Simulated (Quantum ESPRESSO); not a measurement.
# Bands by layer and vacuum level of the (110) face of CsCl-type AlCo (8-atom slab), part 3 of 5

Aim: the bands that angle-resolved photoemission would see on the (110) face of CsCl-type AlCo (8-atom slab), and the vacuum level.

Quantum ESPRESSO 7.5; DFT, PBEsol, plane waves, ultrasoft GBRV pseudopotentials, scalar-relativistic.

So far: The starting structure; Relaxation; Self-consistent run; Planar potential and vacuum level.

**5. Projected DOS and spectra**

projwfc.x splits the states by atom and shell, which the spectra need, since each shell has its own cross section.

projwfc.in

```
&projwfc
  prefix = 'pes'
  outdir = './tmp'
  filpdos = 'pes'
  ngauss = 0
  degauss = 0.01102
  DeltaE = 0.05
  Emin = -27.85
  Emax = 14.15
/
```

Started as:

```
OMP_NUM_THREADS=1 mpirun -n 4 projwfc.x -in projwfc.in > projwfc.out
```

The program printed:

```text
[banner, memory and clock lines left out]
Program PROJWFC v.7.5 starts

          URL

     ./tmp/pes.save/

     IMPORTANT: XC functional enforced from input :
     Exchange-correlation= PBESOL
                           (   1   4  10   8   0   0   0)
     Any further DFT definition will be discarded
     Please, verify this is what you really want

     Check: negative core charge=   -0.000014

     negative rho (up, down):  1.111E-04 1.111E-04

     Gaussian broadening (read from input): ngauss,degauss=   0    0.011020

     Calling projwave ....
     one sub-group per band group will be used

     linear algebra parallelized on   4 procs

  Problem Sizes
  natomwfc =           68
  nx       =           34
  nbnd     =           50
  nkstot   =           96
  npwx     =         1819
  nkb      =          108

     Atomic states used for projection
     (read from pseudopotential files):

     state #   1: atom   1 (Al ), wfc  1 (l=0 m= 1)
     state #   2: atom   1 (Al ), wfc  2 (l=1 m= 1)
     state #   3: atom   1 (Al ), wfc  2 (l=1 m= 2)
     state #   4: atom   1 (Al ), wfc  2 (l=1 m= 3)
     state #   5: atom   2 (Co ), wfc  1 (l=0 m= 1)
     state #   6: atom   2 (Co ), wfc  2 (l=1 m= 1)
     state #   7: atom   2 (Co ), wfc  2 (l=1 m= 2)
     state #   8: atom   2 (Co ), wfc  2 (l=1 m= 3)
     state #   9: atom   2 (Co ), wfc  3 (l=2 m= 1)
     state #  10: atom   2 (Co ), wfc  3 (l=2 m= 2)
     state #  11: atom   2 (Co ), wfc  3 (l=2 m= 3)
     state #  12: atom   2 (Co ), wfc  3 (l=2 m= 4)
     state #  13: atom   2 (Co ), wfc  3 (l=2 m= 5)
     state #  14: atom   2 (Co ), wfc  4 (l=0 m= 1)
     state #  15: atom   2 (Co ), wfc  5 (l=1 m= 1)
     state #  16: atom   2 (Co ), wfc  5 (l=1 m= 2)
     state #  17: atom   2 (Co ), wfc  5 (l=1 m= 3)
     state #  18: atom   3 (Al ), wfc  1 (l=0 m= 1)
     state #  19: atom   3 (Al ), wfc  2 (l=1 m= 1)
     state #  20: atom   3 (Al ), wfc  2 (l=1 m= 2)
     state #  21: atom   3 (Al ), wfc  2 (l=1 m= 3)
     state #  22: atom   4 (Co ), wfc  1 (l=0 m= 1)
     state #  23: atom   4 (Co ), wfc  2 (l=1 m= 1)
     state #  24: atom   4 (Co ), wfc  2 (l=1 m= 2)
[...]
state #  35: atom   5 (Al ), wfc  1 (l=0 m= 1)
     state #  36: atom   5 (Al ), wfc  2 (l=1 m= 1)
     state #  37: atom   5 (Al ), wfc  2 (l=1 m= 2)
     state #  38: atom   5 (Al ), wfc  2 (l=1 m= 3)
[...]
state #  52: atom   7 (Al ), wfc  1 (l=0 m= 1)
     state #  53: atom   7 (Al ), wfc  2 (l=1 m= 1)
     state #  54: atom   7 (Al ), wfc  2 (l=1 m= 2)
     state #  55: atom   7 (Al ), wfc  2 (l=1 m= 3)
[...]
state #  61: atom   8 (Co ), wfc  3 (l=2 m= 2)
     state #  62: atom   8 (Co ), wfc  3 (l=2 m= 3)
     state #  63: atom   8 (Co ), wfc  3 (l=2 m= 4)
     state #  64: atom   8 (Co ), wfc  3 (l=2 m= 5)
     state #  65: atom   8 (Co ), wfc  4 (l=0 m= 1)
     state #  66: atom   8 (Co ), wfc  5 (l=1 m= 1)
     state #  67: atom   8 (Co ), wfc  5 (l=1 m= 2)
     state #  68: atom   8 (Co ), wfc  5 (l=1 m= 3)

 k =   0.0000000000  0.0000000000  0.0000000000
==== e(   1) =   -91.97625 eV ====
     psi = 0.475*[#  22]+0.475*[#  39]+0.007*[#  18]+0.007*[#  35]+0.007*[#  19]
          +0.007*[#  36]+0.006*[#   2]+0.006*[#  53]+0.002*[#   1]+0.002*[#  52]
          +0.002*[#  15]+0.002*[#  66]
    |psi|^2 = 1.000
==== e(   2) =   -91.97262 eV ====
     psi = 0.485*[#  22]+0.485*[#  39]+0.008*[#  19]+0.008*[#  36]+0.003*[#   2]
          +0.003*[#  53]+0.002*[#  31]+0.002*[#  48]+0.002*[#  32]+0.002*[#  49]

    |psi|^2 = 1.000
==== e(   3) =   -91.72989 eV ====
     psi = 0.481*[#   5]+0.481*[#  56]+0.012*[#  19]+0.012*[#  36]+0.003*[#   1]
          +0.003*[#  32]+0.003*[#  49]+0.003*[#  52]
    |psi|^2 = 1.000
==== e(   4) =   -91.72989 eV ====
     psi = 0.484*[#   5]+0.484*[#  56]+0.007*[#  19]+0.007*[#  36]+0.004*[#   1]
          +0.004*[#  52]+0.003*[#  18]+0.003*[#  35]
    |psi|^2 = 1.000
==== e(   5) =   -55.45584 eV ====
     psi = 0.493*[#  25]+0.493*[#  42]+0.005*[#  21]+0.005*[#  38]+0.001*[#   8]
          +0.001*[#  59]
    |psi|^2 = 1.000
==== e(   6) =   -55.43712 eV ====
     psi = 0.494*[#  23]+0.494*[#  40]+0.004*[#  19]+0.004*[#  36]
    |psi|^2 = 1.000
==== e(   7) =   -55.43379 eV ====
     psi = 0.495*[#  25]+0.495*[#  42]+0.003*[#  21]+0.003*[#  38]+0.001*[#   8]
          +0.001*[#  59]
    |psi|^2 = 1.000
==== e(   8) =   -55.41601 eV ====
     psi = 0.497*[#  24]+0.497*[#  41]+0.002*[#  33]+0.002*[#  50]+0.001*[#  20]
          +0.001*[#  37]
    |psi|^2 = 1.000
==== e(   9) =   -55.41511 eV ====
     psi = 0.497*[#  23]+0.497*[#  40]
    |psi|^2 = 1.000
==== e(  10) =   -55.41195 eV ====
     psi = 0.497*[#  24]+0.497*[#  41]+0.003*[#  33]+0.003*[#  50]
    |psi|^2 = 1.000
==== e(  11) =   -55.28026 eV ====
     psi = 0.497*[#   7]+0.497*[#  58]+0.003*[#  16]+0.003*[#  67]
    |psi|^2 = 1.000
==== e(  12) =   -55.28026 eV ====
     psi = 0.497*[#   7]+0.497*[#  58]+0.003*[#  16]+0.003*[#  67]
    |psi|^2 = 1.000
==== e(  13) =   -55.15385 eV ====
     psi = 0.494*[#   8]+0.494*[#  59]+0.004*[#   4]+0.004*[#  55]+0.001*[#  25]
          +0.001*[#  42]
    |psi|^2 = 1.000
==== e(  14) =   -55.15379 eV ====
     psi = 0.494*[#   8]+0.494*[#  59]+0.004*[#   4]+0.004*[#  55]+0.001*[#  25]
          +0.001*[#  42]
    |psi|^2 = 1.000
==== e(  15) =   -55.10908 eV ====
     psi = 0.497*[#   6]+0.497*[#  57]
    |psi|^2 = 1.000
==== e(  16) =   -55.10900 eV ====
     psi = 0.496*[#   6]+0.496*[#  57]
    |psi|^2 = 1.000
[...]
psi = 0.160*[#  18]+0.160*[#  35]+0.147*[#  31]+0.147*[#  48]+0.058*[#  14]
          +0.058*[#  65]+0.057*[#   1]+0.057*[#  52]+0.025*[#   2]+0.025*[#  53]
          +0.023*[#  15]+0.023*[#  66]+0.010*[#  22]+0.010*[#  39]+0.007*[#  19]
          +0.007*[#  36]+0.006*[#  32]+0.006*[#  49]+0.002*[#   5]+0.002*[#  56]

[...]
psi = 0.109*[#   1]+0.109*[#  52]+0.095*[#  14]+0.095*[#  65]+0.091*[#  19]
          +0.091*[#  36]+0.085*[#  32]+0.085*[#  49]+0.046*[#  18]+0.046*[#  35]
          +0.039*[#  31]+0.039*[#  48]+0.009*[#   2]+0.009*[#  53]+0.008*[#   5]
          +0.008*[#  56]+0.007*[#  15]+0.007*[#  66]+0.004*[#  22]+0.004*[#  39]
          +0.002*[#   9]+0.002*[#  26]+0.002*[#  43]+0.002*[#  60]
[...]
psi = 0.146*[#   1]+0.146*[#  52]+0.109*[#  32]+0.109*[#  49]+0.090*[#  19]
          +0.090*[#  36]+0.080*[#  14]+0.080*[#  65]+0.020*[#   9]+0.020*[#  60]
          +0.014*[#  18]+0.014*[#  35]+0.012*[#  15]+0.012*[#  66]+0.007*[#  31]
          +0.007*[#  48]+0.007*[#  26]+0.007*[#  43]+0.004*[#   5]+0.004*[#  56]
          +0.003*[#   2]+0.003*[#  53]+0.002*[#  22]+0.002*[#  23]+0.002*[#  39]
[...]
+0.001*[#  42]
[...]
+0.001*[#  42]
[...]
psi = 0.497*[#   6]+0.497*[#  57]
[...]
psi = 0.496*[#   6]+0.496*[#  57]
[...]
+0.005*[#  68]+0.002*[#   5]+0.002*[#  56]
[...]
+0.002*[#  43]+0.002*[#  60]
[...]
+0.001*[#  12]+0.001*[#  63]
[...]
+0.002*[#  49]+0.001*[#  21]+0.001*[#  38]
[...]
+0.001*[#  32]+0.001*[#  39]+0.001*[#  49]
[...]
+0.003*[#  32]+0.003*[#  49]+0.002*[#   2]+0.002*[#  53]
[...]
+0.001*[#  52]+0.001*[#   9]+0.001*[#  60]
[...]
+0.003*[#  32]+0.003*[#  49]+0.002*[#  19]+0.002*[#  36]
[...]
+0.002*[#  55]+0.001*[#   1]+0.001*[#  52]
[...]
+0.003*[#  68]
[...]
+0.002*[#  36]+0.002*[#   4]+0.002*[#  55]
[...]
+0.003*[#   3]+0.003*[#  54]
[...]
+0.003*[#   3]+0.003*[#  54]+0.002*[#  33]+0.002*[#  50]
[...]
+0.059*[#  61]+0.021*[#  27]+0.021*[#  44]
[...]
+0.005*[#  60]
[...]
+0.018*[#  64]
[...]
+0.001*[#  62]
[...]
+0.002*[#  15]+0.002*[#  22]+0.002*[#  39]+0.002*[#  66]
[...]
k =   0.0000000000  0.1414213124  0.0000000000
[...]
+0.001*[#  35]+0.001*[#  65]+0.001*[#  34]+0.001*[#  51]
[...]
psi = 0.497*[#  24]+0.497*[#  41]+0.002*[#  33]+0.002*[#  50]
[...]
psi = 0.497*[#  24]+0.497*[#  41]+0.003*[#  33]+0.003*[#  50]
[...]
psi = 0.497*[#   7]+0.497*[#  58]+0.003*[#  16]+0.003*[#  67]
[...]
psi = 0.497*[#   7]+0.497*[#  58]+0.003*[#  16]+0.003*[#  67]
[...]
psi = 0.497*[#   6]+0.497*[#  57]
[...]
psi = 0.496*[#   6]+0.496*[#  57]
[...]
+0.002*[#  20]+0.002*[#  37]+0.002*[#  33]+0.002*[#  50]
[...]
+0.002*[#   3]+0.002*[#  54]+0.002*[#  33]+0.002*[#  50]
[...]
+0.004*[#  32]+0.004*[#  49]+0.004*[#  28]+0.004*[#  45]
[...]
+0.001*[#  15]+0.001*[#  66]+0.001*[#  22]+0.001*[#  39]
[...]
k =   0.0000000000  0.2121319686  0.0000000000
[...]
psi = 0.496*[#   6]+0.496*[#  57]
[...]
+0.002*[#  21]+0.002*[#  23]+0.002*[#  38]+0.002*[#  40]
[...]
k =   0.0000000000  0.2828426248  0.0000000000
[...]
k =   0.0000000000 -0.3535532810  0.0000000000
[...]
+0.011*[#   9]+0.011*[# 
[... cut ...]
[#  67]+0.017*[#  10]+0.017*[#  61]+0.016*[#   1]+0.016*[#  52]
[...]
+0.001*[#   5]+0.001*[#  56]
[...]
+0.004*[#  19]+0.004*[#  36]+0.002*[#  27]+0.002*[#  44]
[...]
+0.005*[#  18]+0.005*[#  35]+0.004*[#  27]+0.004*[#  44]
[...]
+0.024*[#  51]+0.008*[#  17]+0.008*[#  68]
[...]
+0.006*[#   1]+0.006*[#   2]+0.006*[#  52]+0.006*[#  53]
[...]
+0.003*[#  15]+0.003*[#  66]+0.001*[#   3]+0.001*[#  54]
[...]
+0.004*[#  12]+0.004*[#  63]
[...]
+0.002*[#  54]+0.002*[#  15]+0.002*[#  66]
[...]
+0.001*[#  31]+0.001*[#  48]
[...]
+0.022*[#  62]+0.003*[#  28]+0.003*[#  45]
[...]
+0.005*[#  35]
[...]
+0.021*[#   2]+0.021*[#  53]+0.005*[#  27]+0.005*[#  44]
[...]
+0.032*[#  45]+0.002*[#  11]+0.002*[#  62]
[...]
+0.030*[#  55]+0.020*[#  13]+0.020*[#  64]
[...]
k =  -0.5000000000  0.0707106562  0.0000000000
[...]
+0.003*[#  48]+0.002*[#   3]+0.002*[#  54]
[...]
+0.003*[#  20]+0.003*[#  37]+0.003*[#  65]
[...]
+0.001*[#  50]
[...]
psi = 0.497*[#  24]+0.497*[#  41]+0.001*[#  19]+0.001*[#  36]
[...]
psi = 0.493*[#  25]+0.493*[#  42]+0.005*[#  23]+0.005*[#  40]
[...]
+0.001*[#  37]
[...]
psi = 0.303*[#  25]+0.303*[#  42]+0.194*[#  23]+0.194*[#  40]
[...]
+0.001*[#  49]
[...]
psi = 0.496*[#   7]+0.496*[#  58]+0.001*[#  19]+0.001*[#  36]
[...]
psi = 0.496*[#   7]+0.496*[#  58]+0.001*[#  19]+0.001*[#  36]
[...]
psi = 0.498*[#   8]+0.498*[#  59]+0.001*[#  25]+0.001*[#  42]
[...]
psi = 0.498*[#   8]+0.498*[#  59]+0.001*[#  25]+0.001*[#  42]
[...]
psi = 0.497*[#   6]+0.497*[#  57]+0.001*[#  20]+0.001*[#  37]
[...]
psi = 0.497*[#   6]+0.497*[#  57]
[...]
+0.002*[#  21]+0.002*[#  38]
[...]
+0.003*[#  56]+0.001*[#  17]+0.001*[#  68]
[...]
+0.002*[#   7]+0.002*[#  58]+0.001*[#  24]+0.001*[#  41]
[...]
+0.001*[#  21]+0.001*[#  38]
[...]
+0.003*[#  61]
[...]
+0.001*[#  56]
[...]
+0.001*[#  35]+0.001*[#  53]
[...]
+0.002*[#  33]+0.002*[#  50]+0.002*[#  27]+0.002*[#  44]
[...]
+0.001*[#   9]+0.001*[#  60]
[...]
psi = 0.195*[#  10]+0.195*[#  61]+0.137*[#  13]+0.137*[#  64]+0.057*[#  16]
[...]
|psi|^2 = 0.996
==== e(  30) =     0.64422 eV ====
     psi = 0.211*[#  28]+0.211*[#  45]+0.207*[#  11]+0.207*[#  62]+0.022*[#  34]
[...]
+0.005*[#  65]
    |psi|^2 = 0.990
==== e(  31) =     0.72991 eV ====
     psi = 0.257*[#  30]+0.257*[#  47]+0.181*[#  13]+0.181*[#  64]+0.023*[#   4]
[...]
+0.006*[#  16]+0.006*[#  67]+0.004*[#  33]+0.004*[#  50]
    |psi|^2 = 0.997
==== e(  32) =     1.10640 eV ====
     psi = 0.386*[#  27]+0.386*[#  44]+0.043*[#  16]+0.043*[#  67]+0.027*[#  19]
[...]
|psi|^2 = 0.991
==== e(  33) =     1.33107 eV ====
     psi = 0.315*[#  11]+0.315*[#  62]+0.046*[#  26]+0.046*[#  43]+0.035*[#  28]
[...]
|psi|^2 = 0.992
==== e(  34) =     1.38574 eV ====
     psi = 0.266*[#  26]+0.266*[#  43]+0.076*[#   9]+0.076*[#  60]+0.052*[#  11]
          +0.052*[#  62]+0.027*[#  32]+0.027*[#  49]+0.025*[#  12]+0.025*[#  63]
          +0.018*[#  14]+0.018*[#  65]+0.009*[#  31]+0.009*[#  48]+0.009*[#   3]
          +0.009*[#  54]+0.007*[#  29]+0.007*[#  46]+0.003*[#  34]+0.003*[#  51]
          +0.001*[#  28]+0.001*[#  45]
    |psi|^2 = 0.988
==== e(  35) =     1.56886 eV ====
     psi = 0.268*[#   9]+0.268*[#  60]+0.117*[#  26]+0.117*[#  43]+0.053*[#  11]
          +0.053*[#  62]+0.017*[#  12]+0.017*[#  63]+0.015*[#  28]+0.015*[#  45]
          +0.010*[#  34]+0.010*[#  51]+0.008*[#  29]+0.008*[#  46]+0.005*[#  14]
          +0.005*[#  65]+0.001*[#  31]+0.001*[#  48]+0.001*[#  20]+0.001*[#  37]

    |psi|^2 = 0.991
==== e(  36) =     1.86397 eV ====
     psi = 0.264*[#   9]+0.264*[#  60]+0.106*[#  26]+0.106*[#  43]+0.083*[#  29]
          +0.083*[#  46]+0.026*[#  11]+0.026*[#  62]+0.006*[#  32]+0.006*[#  49]
          +0.005*[#  28]+0.005*[#  45]+0.004*[#  14]+0.004*[#  65]+0.004*[#  12]
          +0.004*[#  63]
    |psi|^2 = 0.997
==== e(  37) =     2.11019 eV ====
     psi = 0.238*[#  28]+0.238*[#  45]+0.192*[#  11]+0.
```

Run time: 4.8 s. Hardware: 4 MPI ranks of Arm Neoverse V1, shared host.

This step gave:

```yaml
zero_of_energy: Fermi level
share_of_occupied_states_in_no_projected_shell: 0.0087 of the occupied states in the window
dos_at_the_fermi_level: 5.311 states/eV/cell
```

The DOS has structure finer than the step of the table below, so its rows give means over 2 eV, whole bins alone (the curve runs from -12.2 to 4.07 eV). Peaks (eV: height): total -0.8: 21.4; Co 3d -0.8: 19.4; Al 3p -3.2: 1.68, -1.4: 1.16, 1.3: 0.901, 3.1: 0.905; Co 4p -6.0: 0.882, -1.7: 1.10, 1.3: 0.962, 3.8: 0.917; Al 3s -6.7: 0.474, -6.0: 0.535, -5.1: 0.703, 3.2: 0.490.

DOS against E, zero at the Fermi level; means over each step; values in states/eV/cell:

```
E (eV)  total   Co 3d   Al 3p   Co 4p   Al 3s   Co 4s
   -10  0.335  9.7e-4  0.0672  0.0633   0.100   0.102
    -8   1.03  0.0228   0.278   0.305   0.222   0.195
    -6   1.99   0.278   0.441   0.622   0.465   0.178
    -4   3.27    1.31   0.915   0.495   0.289   0.245
    -2   10.3    8.03    1.12   0.736   0.126   0.169
     0   9.06    7.61   0.530   0.680  0.0365   0.137
     2   2.55    1.14   0.603   0.619  0.0870  0.0780
```

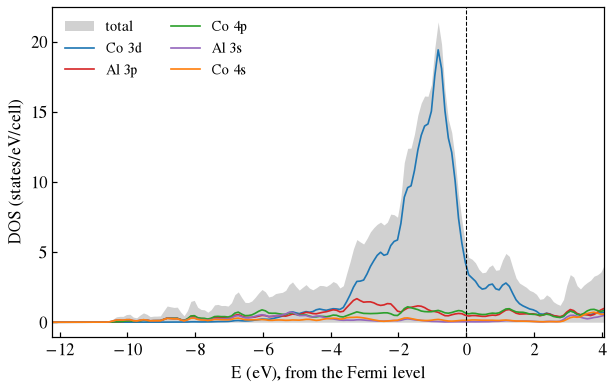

DOS, plotted against E.

Sums over each group's atoms; a table of it gives point samples, which can step over narrow peaks. DOS of the group against E, zero at the Fermi level; 7 of 20 lines; values in states/eV:

```
E (eV)  layer 1: Co 3d  other layers: Co 3d  layer 2: Co 3d  layer 3: Co 3d  layer 1: Al 3p  other layers: Al 3p  layer 2: Al 3p
   -12               0                    0               0               0               0                    0               0
   -10          1.9e-4               1.9e-4          1.7e-4          1.7e-4          0.0195               0.0195          0.0276
    -8         0.00449              0.00449         0.00723         0.00723          0.0600               0.0600           0.122
    -6          0.0410               0.0410          0.0661          0.0661          0.0831               0.0831           0.153
    -4           0.155                0.155           0.310           0.310           0.151                0.151           0.269
    -2            1.62                 1.62            1.56            1.56           0.262                0.262           0.140
     0            1.23                 1.23           0.835           0.835           0.212                0.212          0.0302
     2           0.214                0.214           0.213           0.213           0.183                0.183           0.105
     4           0.183                0.183           0.159           0.159           0.342                0.342           0.107
```

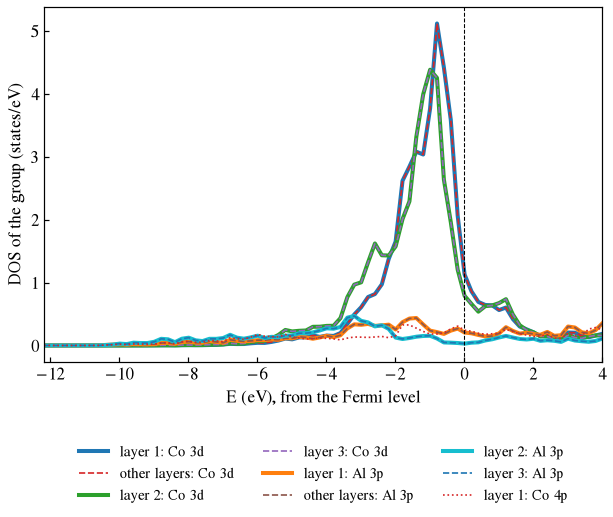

DOS of the group, plotted against E.

This run's widths, added to any smearing of the DOS itself: Gaussian 0.3 eV, Lorentzian 0.2 eV plus 0.03 an eV of depth. Intensity against binding energy, zero at the Fermi level; values in % of the maximum within 13 eV:

```
binding energy (eV)  21.2 eV  40.8 eV  600 eV  1486.7 eV  8047.8 eV
                 -1     1.95     1.94    1.94       1.96       2.29
                  0     25.2     25.4    25.1       25.3       28.1
                  1     95.8     95.3    95.8       95.9       96.9
                  2     46.3     45.8    46.1       47.0       58.3
                  3     23.4     22.4    23.2       24.6       43.9
                  4     8.61     7.93    8.50       10.1       32.7
                  5     6.02     5.27    5.94       7.98       33.3
                  6     3.08     2.40    2.98       4.93       29.4
                  7     1.72     1.23    1.67       3.25       24.8
                  8     1.06    0.710    1.06       2.34       20.9
                  9    0.672    0.446   0.709       1.68       16.4
                 10    0.414    0.285   0.475       1.18       12.3
                 11    0.158    0.132   0.167      0.293       2.25
                 12        -   0.0938   0.106      0.149      0.792
```

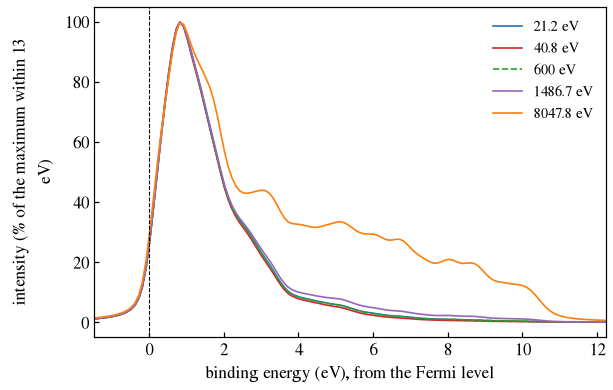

Intensity against binding energy.

Maxima picked by a test of local sharpness, so broad peaks and shoulders can be missing; peaks within 0.45 eV of a curve's cut are left out. Valence peaks, by row:

```
photon energy (eV)  binding energy (eV)  height (% of the maximum within 13 eV)  main shell  its share (%)
              21.2                0.853                                     100       Co 3d          98.94
              40.8                0.853                                     100       Co 3d          99.53
               600                0.853                                     100       Co 3d          99.25
              1487                0.853                                     100       Co 3d          98.13
              8048                8.053                                      21       Co 4s          56.82
              8048                5.103                                    33.5       Al 3s          48.49
              8048                3.053                                   43.99       Co 3d          40.46
              8048                0.853                                     100       Co 3d          83.96
```

(Part 3 of 5 ends here.)

[Logs are printed without paths, hosts, clocks, repeated set-up lines and the standing remarks that a program may print on its own settings, such as how far it seeks lower states.]

[Hosts, paths, dates, database ids (printed as entryN), source tags and the programs' standing remarks are cut or masked in the printed files.]

[Maps of the electrostatic potential energy from the unnamed code leave out the sawtooth potential of an applied field or a dipole correction, so their vacuum need not be flat; work functions include it.]
